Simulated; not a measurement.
# KMgF₃: electron bands

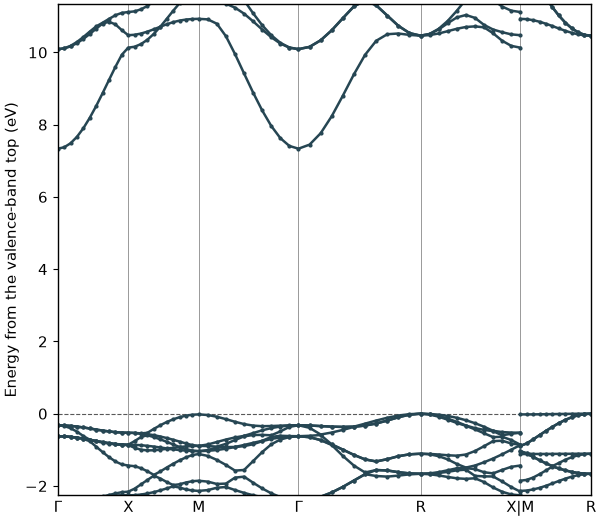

KMgF₃, cubic, space group Pm3̄m (No. 221), a = 3.986 Å. The bands below were calculated with the PBE functional (a plane-wave cutoff of 420 eV and 6 × 6 × 6 k-points). Dots are the computed points. Zero is the top of the valence band.

Along this path the valence-band top lies at R and the conduction-band bottom at Γ. That makes an indirect gap of 7.34 eV. Vertical transitions start at 7.66 eV, at Γ. Gaps from PBE tend to fall short of measured ones, often by a third or more.

| point | highest filled (eV) | lowest empty (eV) | difference (eV) |
| --- | --- | --- | --- |
| Γ | −0.32 | 7.34 | 7.66 |
| X | −0.53 | 10.13 | 10.66 |
| M | −0.02 | 10.93 | 10.95 |
| R | 0.00 | 10.46 | 10.46 |

The run (SCF and bands, PBE, KMgF3, 5 atoms, k-mesh 6×6×6, cutoff 420 eV) took 5.8 s on 2 threads of Intel Xeon Platinum 8259CL at 2.50GHz (Skylake/Cascade Lake), shared host.
